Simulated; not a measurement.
**TaCl₄F: a spread of methods and bases**

Aim: run TaCl₄F under a spread of inputs, and see what each costs and gives.

Computed with an electronic-structure code, Gaussian basis. Level: the settings change from run to run.

## (1) The geometry

An earlier PBE0-D4 in a triple-zeta def2 set relaxation fixed the geometry. Ta takes a core potential in def2 sets; no spin-orbit term is included.

SMILES `[F][Ta]([Cl])([Cl])([Cl])[Cl]`, 6 atoms, charge 0, spin multiplicity 1.

Atoms are counted from 1 here; the program's logs count them from 0.

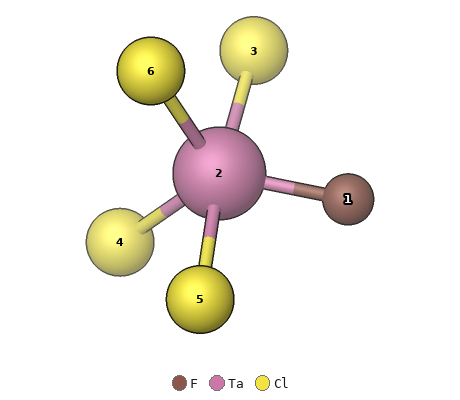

The structure; fluorine brown, tantalum pink, chlorine yellow; atoms are numbered from 1 in the order of the file.

## (2) wB97/def2-SVP

This run has density fitting with def2-universal-jkfit, high accuracy, the search for lower states set to off.

Contents of in.yaml:

```yaml
crystal:
  periodic: [false, false, false]
  atoms:
    - {symbol: F, position_ang: [-0.834356, 0.140538, -1.709654]}
    - {symbol: Ta, position_ang: [-0.017785, -0.006227, -0.057920]}
    - {symbol: Cl, position_ang: [-2.061174, -0.733045, 0.764722]}
    - {symbol: Cl, position_ang: [0.999141, -1.921934, 0.614646]}
    - {symbol: Cl, position_ang: [1.928436, 0.738328, -1.076890]}
    - {symbol: Cl, position_ang: [0.027837, 1.718242, 1.418796]}
basis:
  gaussian: {orbitals: def2-SVP, fitting: {mean_field: def2-universal-jkfit}}
hamiltonian: {xc: {name: wB97}}
accuracy: high
scf: {lower_state_search: off}
output: {forces: true}
```

Command:

```bash
> dft run in.yaml --threads 4 --pin off --events-out ev --progress --plain --max-ram 11315MiB
```

Output:

```text
Functional definition: wB97
  name "wB97"
  cite "Chai & Head-Gordon, J. Chem. Phys. 128, 084106 (2008) doi:10.1063/1.2834918"
  cite "Becke, J. Chem. Phys. 107, 8554 (1997) doi:10.1063/1.475007"
  parameter omega = 0.4/bohr
  parameter cx1 = 1.13116
  parameter cx2 = -2.74915
  parameter cx3 = 12.0900
  parameter cx4 = -5.71642
  parameter css1 = -2.55352
  parameter css2 = 11.8926
  parameter css3 = -26.9452
  parameter css4 = 17.0927
  parameter cos1 = 3.99051
  parameter cos2 = -17.0066
  parameter cos3 = 1.07292
  parameter cos4 = 8.88211
  # The coefficients of nought are those of the uniform gas.
  exchange = spin_sum(e_x_unif_sr(omega)*poly(b97_u_x, 1, cx1, cx2, cx3, cx4)) + exact_x_lr(omega)
  correlation = spin_sum(e_c_pw_same_spin*poly(b97_u_same, 1, css1, css2, css3, css4))
      + integral(e_c_pw_opposite_spin*poly(b97_u_opposite, 1, cos1, cos2, cos3, cos4))
these checks for a lower state are left out or cut short: stability, starts, cluster_reference, orbital_swaps, neighbouring_geometries, increment
816 factors; integrals over basis functions are off by at most 8.4e-2 eV
816 factors; integrals over basis functions are off by at most 2.5e-7 eV
mean field evaluation 1: about -54342.8669 eV, gradient 5.1e1 eV
mean field evaluation 2: about -54330.7953 eV, gradient 1.0e2 eV
mean field evaluation 4: about -54349.3251 eV, gradient 2.6e0 eV
mean field evaluation 8: about -54349.3219 eV, gradient 5.9e-2 eV
mean field evaluation 16: about -54349.3219 eV, gradient 1.5e-5 eV
mean field -54349.32193337 eV, -1997.3007417578 hartree, gradient 4.5e-8 eV, S^2 0.000000; 0 other end points of the search recorded, 0 dependent functions left out
the calculation of the forces begins
reference -54349.32193184 eV, -1997.3007417015 hartree; 45, 45 occupied and 73, 73 virtual orbitals, 816 factors
Total energy: -54349.32193184 eV, -1997.3007417015 hartree
Atom 0 at    -0.834356     0.140538    -1.709654 Å, force    -0.112810     0.020339    -0.228145 eV/Å
Atom 1 at    -0.017785    -0.006227    -0.057920 Å, force     0.086554    -0.015592     0.175404 eV/Å
Atom 2 at    -2.061174    -0.733045     0.764722 Å, force    -0.099124    -0.030716     0.019180 eV/Å
Atom 3 at     0.999141    -1.921934     0.614646 Å, force     0.049003    -0.098567     0.027158 eV/Å
Atom 4 at     1.928436     0.738328    -1.076890 Å, force     0.077739     0.034486    -0.062345 eV/Å
Atom 5 at     0.027837     1.718242     1.418796 Å, force    -0.001362     0.090050     0.068748 eV/Å
Dipole moment:     0.039896    -0.007249     0.080585 e Å
Checks for a lower state left out: stability, starts, cluster_reference, orbital_swaps, neighbouring_geometries, increment
```

Run time: 11 s. Hardware: 4 threads of Arm Neoverse V2, shared host; peak memory 0.38 GiB.

Largest force 0.255 eV/Å, dipole 0.43 D.

## (3) LC-wPBE/def2-SVP

Set apart from the defaults: atoms shaken by 0.08 Å.

Contents of in.yaml:

```yaml
crystal:
  periodic: [false, false, false]
  atoms:
    - {symbol: F, position_ang: [-0.875801, 0.118830, -1.625797]}
    - {symbol: Ta, position_ang: [-0.108772, -0.051671, 0.065292]}
    - {symbol: Cl, position_ang: [-2.111522, -0.741319, 0.843191]}
    - {symbol: Cl, position_ang: [1.070593, -1.937675, 0.442978]}
    - {symbol: Cl, position_ang: [1.848861, 0.870234, -1.098412]}
    - {symbol: Cl, position_ang: [0.014101, 1.702579, 1.520793]}
basis:
  gaussian: {orbitals: def2-SVP}
hamiltonian: {xc: {name: LC-wPBE}}
```

Same command.

Output:

```text
Functional definition: LC-wPBE
  name "LC-wPBE"
  cite "Vydrov & Scuseria, J. Chem. Phys. 125, 234109 (2006) doi:10.1063/1.2409292"
  cite "Heyd & Scuseria, J. Chem. Phys. 120, 7274 (2004) doi:10.1063/1.1668634"
  cite "Ernzerhof & Perdew, J. Chem. Phys. 109, 3313 (1998) doi:10.1063/1.476928"
  cite "Perdew, Burke & Ernzerhof, Phys. Rev. Lett. 77, 3865 (1996) doi:10.1103/PhysRevLett.77.3865"
  parent pbe
  parameter omega = 0.4/bohr
  exchange = pbe_x_sr(omega) + exact_x_lr(omega)
  correlation = pbe_c
1232 factors; their error is unknown
367 factors; integrals over basis functions are off by at most 1.1e-5 eV
mean field evaluation 1: about -54327.7837 eV, gradient 5.2e1 eV
mean field evaluation 2: about -54314.0406 eV, gradient 1.1e2 eV
mean field evaluation 4: about -54334.3214 eV, gradient 3.2e0 eV
mean field evaluation 8: about -54334.3539 eV, gradient 4.5e-2 eV
mean field evaluation 16: about -54334.2727 eV, gradient 7.5e-5 eV
mean field -54334.27272500 eV, -1996.7476935509 hartree, gradient 7.5e-5 eV, S^2 0.000000; 0 other end points of the search recorded, 0 dependent functions left out
reference -54334.27272501 eV, -1996.7476935512 hartree; 45, 45 occupied and 73, 73 virtual orbitals, 1232 factors
Total energy: -54334.27272501 eV, -1996.7476935512 hartree
```

Wall time 1.9 s (4 threads of Arm Neoverse V2, shared host).

## (4) revPBE0/def2-mTZVPP

This run has multiplicity 3, a grid of angular degree 47, D3(BJ) dispersion, the search for lower states set to off.

Contents of in.yaml:

```yaml
crystal:
  periodic: [false, false, false]
  atoms:
    - {symbol: F, position_ang: [-0.834356, 0.140538, -1.709654]}
    - {symbol: Ta, position_ang: [-0.017785, -0.006227, -0.057920]}
    - {symbol: Cl, position_ang: [-2.061174, -0.733045, 0.764722]}
    - {symbol: Cl, position_ang: [0.999141, -1.921934, 0.614646]}
    - {symbol: Cl, position_ang: [1.928436, 0.738328, -1.076890]}
    - {symbol: Cl, position_ang: [0.027837, 1.718242, 1.418796]}
basis:
  gaussian: {orbitals: def2-mTZVPP, final_grid: {core_spheres: 20, valence_spheres: 16, degree: 47}}
magnetization: {spin_polarized: true, initial_magnetization: 2}
hamiltonian: {xc: {name: revPBE0}, dispersion: d3bj}
scf: {lower_state_search: off}
output: {forces: true}
```

Launched as before.

Output:

```text
Functional definition: revPBE0
  name "revPBE0"
  cite "Zhang & Yang, Phys. Rev. Lett. 80, 890 (1998) doi:10.1103/PhysRevLett.80.890"
  cite "Adamo & Barone, J. Chem. Phys. 110, 6158 (1999) doi:10.1063/1.478522"
  cite "Perdew, Burke & Ernzerhof, Phys. Rev. Lett. 77, 3865 (1996) doi:10.1103/PhysRevLett.77.3865"
  parameter a = 0.25
  parameter kappa = 1.245
  parameter beta = 0.06672455060314922
  exchange = (1 - a)*pbe_x(kappa = kappa, mu = beta*pi^2/3) + a*exact_x
  correlation = pbe_c(beta = beta)
these checks for a lower state are left out or cut short: stability, starts, cluster_reference, orbital_swaps, neighbouring_geometries, increment
1608 factors; integrals over basis functions are off by at most 2.0e-4 eV
mean field evaluation 1: about -54354.4325 eV, gradient 2.6e1 eV
mean field evaluation 2: about -54330.8904 eV, gradient 8.5e1 eV
mean field evaluation 4: about -54356.5097 eV, gradient 4.3e0 eV
mean field evaluation 8: about -54356.6623 eV, gradient 4.8e-1 eV
mean field evaluation 16: about -54356.6638 eV, gradient 2.2e-3 eV
mean field evaluation 32: about -54356.6638 eV, gradient 3.5e-5 eV
mean field -54356.66382070 eV, -1997.5705511408 hartree, gradient 9.6e-6 eV, S^2 2.006872; 0 other end points of the search recorded, 0 dependent functions left out
the calculation of the forces begins
reference -54356.66385603 eV, -1997.5705524389 hartree; 46, 44 occupied and 122, 124 virtual orbitals, 1608 factors
Total energy: -54357.19849500 eV, -1997.5902000588 hartree
Atom 0 at    -0.834356     0.140538    -1.709654 Å, force    -0.201800     0.036409    -0.408024 eV/Å
Atom 1 at    -0.017785    -0.006227    -0.057920 Å, force    -0.664534     0.118659    -1.345549 eV/Å
Atom 2 at    -2.061174    -0.733045     0.764722 Å, force    -1.487793    -0.629622     1.054979 eV/Å
Atom 3 at     0.999141    -1.921934     0.614646 Å, force     0.564902    -1.099591     0.345329 eV/Å
Atom 4 at     1.928436     0.738328    -1.076890 Å, force     1.783839     0.576955    -0.455189 eV/Å
Atom 5 at     0.027837     1.718242     1.418796 Å, force     0.005386     0.997190     0.808454 eV/Å
Dipole moment:     0.080251    -0.014235     0.162626 e Å
Checks for a lower state left out: stability, starts, cluster_reference, orbital_swaps, neighbouring_geometries, increment
```

Run time: 11 s. Hardware: 4 threads of Arm Neoverse V2, shared host; peak memory 0.58 GiB.

Largest force 1.929 eV/Å, dipole 0.87 D, ⟨S²⟩ 2.007.

## (5) MP2/def2-TZVPD

This run has multiplicity 3, a point charge of 2.00 e beside it, correlated electrons set to outside_noble_gas.

Edit in.yaml of step 4 so:

```diff
@@ -10,6 +10,5 @@
 basis:
-  gaussian: {orbitals: def2-mTZVPP, final_grid: {core_spheres: 20, valence_spheres: 16, degree: 47}}
+  gaussian: {orbitals: def2-TZVPD, point_charges: [{charge: 2.00, position_ang: [6.297, 0.582, -0.595]}]}
 magnetization: {spin_polarized: true, initial_magnetization: 2}
-hamiltonian: {xc: {name: revPBE0}, dispersion: d3bj}
-scf: {lower_state_search: off}
-output: {forces: true}
+hamiltonian: {xc: {name: HF}}
+correlation: {method: mp2, electrons: outside_noble_gas}
```

The command is unchanged.

Output:

```text
Functional definition: HF
  name "HF"
  cite "Fock, Z. Phys. 61, 126 (1930) doi:10.1007/BF01340294"
  parent pbe
  exchange = exact_x
  correlation = 0
1712 factors; integrals over basis functions are off by at most 6.3e-4 eV
mean field evaluation 1: about -54255.1172 eV, gradient 4.0e1 eV
mean field evaluation 2: about -54255.1321 eV, gradient 4.0e1 eV
mean field evaluation 4: about -54263.0320 eV, gradient 8.7e0 eV
mean field evaluation 8: about -54263.7315 eV, gradient 5.5e-1 eV
mean field evaluation 16: about -54263.7591 eV, gradient 1.3e-2 eV
mean field evaluation 32: about -54263.7589 eV, gradient 2.7e-2 eV
mean field evaluation 64: about -54261.4124 eV, gradient 4.3e0 eV
mean field evaluation 96: about -54263.2505 eV, gradient 1.5e0 eV
mean field evaluation 128: about -54262.5110 eV, gradient 3.4e0 eV
mean field evaluation 160: about -54263.7271 eV, gradient 3.4e-1 eV
mean field evaluation 192: about -54263.7575 eV, gradient 1.1e-1 eV
a density is far from that of the atoms, so the factors are made again for it
1808 factors; integrals over basis functions are off by at most 6.8e-4 eV
mean field evaluation 224: about -54263.5154 eV, gradient 3.5e0 eV
mean field evaluation 256: about -54263.7525 eV, gradient 4.9e-1 eV
mean field evaluation 288: about -54263.1706 eV, gradient 1.7e0 eV
mean field evaluation 320: about -54263.2875 eV, gradient 6.1e-2 eV
mean field evaluation 352: about -54260.9481 eV, gradient 2.9e0 eV
mean field evaluation 384: about -54263.5164 eV, gradient 2.4e0 eV
mean field evaluation 416: about -54263.7590 eV, gradient 2.6e-2 eV
mean field -54263.75909883 eV, -1994.1563655852 hartree, gradient 3.2e-6 eV, S^2 2.016604; 12 other end points of the search recorded, 0 dependent functions left out
25 core orbitals not correlated: weight in the atoms' cores, before any rotation towards them, 0.956 or more for the frozen orbitals, at most 0.039 for the correlated occupied ones
reference -54263.75909883 eV, -1994.1563655852 hartree; 21, 19 occupied and 221, 223 virtual orbitals, 1808 factors
second order -31.14132302 eV of doubles, -0.00000000 eV of singles
Total energy: -54294.90042186 eV, -1995.3007880980 hartree
```

Wall time 4.2 min (4 threads of Arm Neoverse V2, shared host); peak memory 1.2 GiB.

⟨S²⟩ 2.017.

(Continued in part 2 of 2.)
